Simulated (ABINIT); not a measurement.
# A GW chain in ABINIT: BN (R3m), part 3 of 3

Wanted: ground state, empty states, screening and self-energy for BN (R3m).

ABINIT 10.8.3; LDA and many-body steps on it, plane waves. Known limits of the many-body steps: not at the basis limit.

So far. Step 4 (Empty states on the mesh, 8×8×8 mesh, 476 bands): On this mesh the gap is 4.138 eV. The earlier step found 4.093 eV, so this mesh misses an edge. Step 5 (Screening, 8×8×8 mesh, 219 bands, screening to 359.2 eV): Local fields lower ε∞ by 9 %.

## 6. Self-energy, 8×8×8 mesh, 219 bands, screening to 359.2 eV

The self-energy is evaluated for the states that the input lists, and the levels follow from it, in one-shot runs by the linearised quasiparticle equation.

This step: G0W0 on LDA, plane waves, norm-conserving pseudopotentials.

The input, run.abi:

```
acell 3*1.0 Angstrom
rprim 
  1.251121783212 0.722335498301 3.372934403305
  -1.251121783212 0.722335498301 3.372934403305
  -0.000000000000 -1.444670996678 3.372934403289
ntypat 2
znucl 5 7
natom 2
typat 1 2
xred 
  0.999671200000 0.999671200000 0.999671200000
  0.332761800000 0.332761800000 0.332761800000
pp_dirpath "pseudos"
pseudos "B.upf, N.upf"
ecut 36
ngkpt 8 8 8
nshiftk 1
shiftk 0 0 0
kptopt 1
chksymbreak 0
istwfk *1
occopt 1
irdwfk 1
optdriver 4
nband 219
gwcalctyp 0
ecutsigx 36
symsigma 1
nkptgw 6
kptgw 
  -0.1250000000 0.5000000000 0.1250000000
  0.5000000000 0.5000000000 0.0000000000
  -0.3750000000 0.3750000000 0.0000000000
  0.0000000000 0.0000000000 0.0000000000
  0.5000000000 0.0000000000 0.0000000000
  0.5000000000 0.5000000000 0.5000000000
bdgw 
  3 6
  3 6
  3 6
  3 7
  3 6
  3 7
ecuteps 13.2
irdscr 1
ppmodel 1
indata_prefix "in"
outdata_prefix "out"
tmpdata_prefix "tmp"
```

Launch:

```console
$ OMP_NUM_THREADS=1 mpirun -n 4 abinit run.abi > log
```

Numbers of over 12 decimals in the logs are rounded to 6 here.

Log:

```text
.Version 10.8.3 of ABINIT. v10.8.2 released Aug 2026.

 Symmetries : space group R3 m (#160); Bravais hR (rhombohedral)
[... echo of the input left out ...]
== DATASET  1 ==================================================================
-   mpi_nproc: 4, omp_nthreads: 1 (-1 if OMP is not activated)

--- !DatasetInfo
iteration_state: {dtset: 1, }
dimensions: {natom: 2, nkpt: 65, mband: 219, nsppol: 1, nspinor: 1, nspden: 1, mpw: 1288, }
cutoff_energies: {ecut:  36.0, pawecutdg:  -1.0, }
electrons: {nelect:   8.00000000E+00, charge:   0.00000000E+00, occopt:   1.00000000E+00, tsmear:   1.00000000E-02, }

 SIGMA: Calculation of the GW corrections

 Based on a program developped by R.W. Godby, V. Olevano, G. Onida, and L. Reining.
 Incorporated in ABINIT by V. Olevano, G.-M. Rignanese, and M. Torrent.
.Using double precision arithmetic ; gwpc =  8

[... cell and pseudopotentials left out ...]
--------------------------------------------------------------------------------

 ==== K-mesh for the wavefunctions ====
 Number of points in the irreducible wedge :    65
[... list of points left out ...]
 Together with  6 symmetry operations and time-reversal symmetry
 yields   512 points in the full Brillouin Zone.

 ==== Q-mesh for screening function ====
 Number of points in the irreducible wedge :    65
[... list of points left out ...]
 Together with  6 symmetry operations and time-reversal symmetry
 yields   512 points in the full Brillouin Zone.

 vcoul_init : cutoff-mode = AUXILIARY_FUNCTION
 q-points for optical limit:   1
     1)      0.000010    0.000020    0.000030
 setmesh: FFT mesh size selected  =    40x   40x   40
          total number of points  =        64000

 Number of electrons calculated from density =    8.0000; Expected =    8.0000
 average of density, n =  0.064818
 r_s =    1.5443
 omega_plasma =   24.5586 [eV]

 === KS Band Gaps ===
  >>>> For spin  1
   Minimum direct gap =   4.8363 [eV], located at k-point      :  -0.3750  0.3750  0.0000
   Fundamental gap    =   4.1379 [eV], Top of valence bands at :  -0.1250  0.5000  0.1250
                                       Bottom of conduction at :   0.5000  0.5000  0.0000
 SIGMA fundamental parameters:
 PLASMON POLE MODEL  1
 number of plane-waves for SigmaX                 1259
 number of plane-waves for SigmaC and W            275
 number of plane-waves for wavefunctions          1259
 number of bands                                   219
 number of independent spin polarizations            1
 number of spinorial components                      1
 number of k-points in IBZ                          65
 number of q-points in IBZ                          65
 number of symmetry operations                       6
 number of k-points in BZ                          512
 number of q-points in BZ                          512
 number of frequencies for dSigma/dE                 9
 frequency step for dSigma/dE [eV]                0.25
 number of omega for Sigma on real axis              0
 max omega for Sigma on real axis  [eV]           0.00
 zcut for avoiding poles [eV]                     0.10

 EPSILON^-1 parameters (SCR file):
 dimension of the eps^-1 matrix on file            275
 dimension of the eps^-1 matrix used               275
 number of plane-waves for wavefunctions          1259
 number of bands                                   219
 number of q-points in IBZ                          65
 number of frequencies                               2
 number of real frequencies                          1
 number of imag frequencies                          1

 matrix elements of self-energy operator (all in [eV])

 Perturbative Calculation

--- !SelfEnergy_ee
iteration_state: {dtset: 1, }
kpoint     : [  -0.125,    0.500,    0.125, ]
spin       : 1
KS_gap     :    4.846
QP_gap     :    6.695
Delta_QP_KS:    1.849
data: !SigmaeeData |
     Band     E0 <VxcDFT>   SigX SigC(E0)      Z dSigC/dE  Sig(E)    E-E0       E
        3  -4.056 -16.240 -22.687   4.042   0.782  -0.278 -18.121  -1.881  -5.937
        4   2.389 -16.492 -19.955   2.128   0.797  -0.254 -17.557  -1.064   1.325
        5   7.236 -11.280  -5.741  -4.586   0.823  -0.214 -10.496   0.784   8.020
        6  14.066  -9.745  -3.916  -4.772   0.832  -0.202  -8.866   0.879  14.944

--- !SelfEnergy_ee
iteration_state: {dtset: 1, }
kpoint     : [   0.500,    0.500,    0.000, ]
spin       : 1
KS_gap     :    5.326
QP_gap     :    7.258
Delta_QP_KS:    1.932
data: !SigmaeeData |
     Band     E0 <VxcDFT>   SigX SigC(E0)      Z dSigC/dE  Sig(E)    E-E0       E
        3  -1.762 -17.242 -22.805   3.528   0.793  -0.261 -18.855  -1.613  -3.375
        4   1.201 -15.176 -19.021   2.343   0.798  -0.253 -16.375  -1.199   0.002
        5   6.527 -10.921  -5.931  -4.110   0.832  -0.201 -10.188   0.733   7.260
        6  12.376 -13.126  -6.825  -5.169   0.823  -0.216 -12.195   0.931  13.307

--- !SelfEnergy_ee
iteration_state: {dtset: 1, }
kpoint     : [  -0.375,    0.375,    0.000, ]
spin       : 1
KS_gap     :    4.836
QP_gap     :    6.694
Delta_QP_KS:    1.857
data: !SigmaeeData |
     Band     E0 <VxcDFT>   SigX SigC(E0)      Z dSigC/dE  Sig(E)    E-E0       E
        3  -4.140 -16.131 -22.612   4.056   0.782  -0.279 -18.027  -1.897  -6.036
        4   2.030 -15.902 -19.441   2.156   0.799  -0.252 -17.007  -1.104   0.926
[...]
--- !SelfEnergy_ee
iteration_state: {dtset: 1, }
kpoint     : [   0.000,    0.000,    0.000, ]
spin       : 1
KS_gap     :    6.183
QP_gap     :    8.222
Delta_QP_KS:    2.039
data: !SigmaeeData |
     Band     E0 <VxcDFT>   SigX SigC(E0)      Z dSigC/dE  Sig(E)    E-E0       E
[...]
--- !SelfEnergy_ee
iteration_state: {dtset: 1, }
kpoint     : [   0.500,    0.000,    0.000, ]
spin       : 1
KS_gap     :    5.778
QP_gap     :    7.724
Delta_QP_KS:    1.946
data: !SigmaeeData |
     Band     E0 <VxcDFT>   SigX SigC(E0)      Z dSigC/dE  Sig(E)    E-E0       E
[...]
--- !SelfEnergy_ee
iteration_state: {dtset: 1, }
kpoint     : [   0.500,    0.500,    0.500, ]
spin       : 1
KS_gap     :   11.125
QP_gap     :   13.698
Delta_QP_KS:    2.573
data: !SigmaeeData |
     Band     E0 <VxcDFT>   SigX SigC(E0)      Z dSigC/dE  Sig(E)    E-E0       E
        3   1.078 -18.201 -22.885   2.863   0.804  -0.244 -19.664  -1.464  -0.385
        4   1.078 -18.201 -22.885   2.863   0.804  -0.244 -19.664  -1.464  -0.385
        5  12.203 -13.606  -6.978  -5.235   0.796  -0.256 -12.497   1.110  13.313
        6  13.994 -14.323  -7.384  -5.188   0.826  -0.211 -12.877   1.445  15.439
        7  13.994 -14.323  -7.384  -5.188   0.826  -0.211 -12.877   1.445  15.439

== END DATASET(S) ==============================================================
================================================================================

 -outvars: echo values of variables after computation  --------
           etotal      0.0000000000E+00
            nband         219
             nkpt          65
          spgroup         160
 [... the other variables as echoed above ...]

 Calculation completed.
```

Run time: 11 min. Hardware: 4 MPI ranks of Arm Neoverse V2, shared host; peak memory 7.7 GiB.

Numbers from this step:

- G0W0 gap on the mesh: 5.935 eV
- starting gap on the mesh: 4.138 eV
- k of the valence top: -0.125, 0.5, 0.125
- k of the conduction bottom: 0.5, 0.5, 0
- Z at the valence top: 0.797
- Z at the conduction bottom: 0.832
- least direct G0W0 gap on the computed points: 6.693 eV

The gap on the mesh goes from 4.14 eV to 5.93 eV, a correction of +1.80 eV. The start differs from the 4.09 eV found before because the two sample other k points.

Limits: finite bands, cutoff and mesh. v1 is the top filled band, c1 the lowest empty one. Levels before and after the correction, in eV, zero at the valence-band top of each column:

|  | conduction bottom | valence top |
| --- | --- | --- |
| Kohn-Sham | 4.14 | 0.00 |
| G0W0 | 5.93 | 0.00 |

|  | level | energy (eV) |
| --- | --- | --- |
| Kohn-Sham | (-0.125 0.5 0.125) v2 | -6.445 |
| Kohn-Sham | (-0.125 0.5 0.125) v1 | 0.000 |
| Kohn-Sham | (-0.125 0.5 0.125) c1 | 4.846 |
| Kohn-Sham | (-0.125 0.5 0.125) c2 | 11.677 |
| Kohn-Sham | (0.5 0.5 0) v2 | -4.151 |
| Kohn-Sham | (0.5 0.5 0) v1 | -1.188 |
| Kohn-Sham | (0.5 0.5 0) c1 | 4.138 |
| Kohn-Sham | (0.5 0.5 0) c2 | 9.987 |
| G0W0 | (-0.125 0.5 0.125) v2 | -7.262 |
| G0W0 | (-0.125 0.5 0.125) v1 | 0.000 |
| G0W0 | (-0.125 0.5 0.125) c1 | 6.695 |
| G0W0 | (-0.125 0.5 0.125) c2 | 13.619 |
| G0W0 | (0.5 0.5 0) v2 | -4.700 |
| G0W0 | (0.5 0.5 0) v1 | -1.323 |
| G0W0 | (0.5 0.5 0) c1 | 5.935 |
| G0W0 | (0.5 0.5 0) c2 | 11.982 |

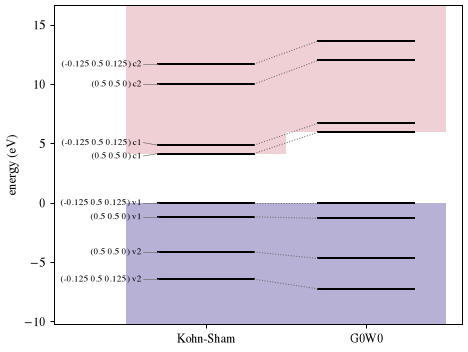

Levels before and after the correction. Shaded: valence and conduction bands.

## 7. Where the time went

Times are wall times on 4 MPI ranks of Arm Neoverse V2, shared host, good to a factor of about two.

| step | time | share | memory (GiB) |
| --- | --- | --- | --- |
| ground state | 15 s | 1 % | 0.3 |
| bands along the symmetry lines | 5 s | 0 % | 0.26 |
| empty states on the mesh | 45 s | 2 % | 0.64 |
| screening | 34 min | 74 % | 7.2 |
| self-energy | 11 min | 24 % | 7.7 |

## 8. What came out

```yaml
lda_gap: 4.08 eV, indirect
g0w0_gap_on_the_mesh: 5.93 eV
g0w0_gap_over_the_zone_rigid_shift: 5.87 eV
gw_settings: 8×8×8 mesh, 219 bands, screening to 359.2 eV, Godby-Needs plasmon pole
known_limits: not at the basis limit
```

What this shows: G0W0 moves the gap on the mesh from 4.14 eV to 5.93 eV (+1.80 eV), with Z of 0.80 and 0.83 at the edges. The mesh misses the band edges by 0.06 eV in all; a rigid shift gives 5.87 eV for the zone. Local fields lower the RPA ε∞ on this mesh from 4.24 to 3.87. The dearest step here is «screening». Bands and cutoff are finite, so the gap is not at the basis limit. The miss can reach some tenths of an eV and take either sign; the mesh is an error of its own. A denser mesh or path gives a starting gap of 4.08 eV: the GW mesh misses a band edge, so its gaps are not the fundamental one.

[Paths, hosts, dates, memory and timing lines, banners, echoed tables and standing remarks are left out of the program output.]

[Logs are printed without paths, hosts, clocks, repeated set-up lines and the standing remarks that a program may print on its own settings, such as how far it seeks lower states.]

[Runs of the session that timed out or met a known fault of the program may be left out.]

[Hosts, paths, dates, database ids (printed as entryN), source tags and the programs' standing remarks are cut or masked in the printed files.]

[G0W0 gaps are taken among the corrected bands and points alone; a level outside them can change the order at an edge.]

[Where the unnamed code stands beside ABINIT at settings called matched, ABINIT's density can come from a denser mesh and the files from another edition; pairs whose starting gaps differed by over 0.03 eV were left out, so agreement reads better than it is.]
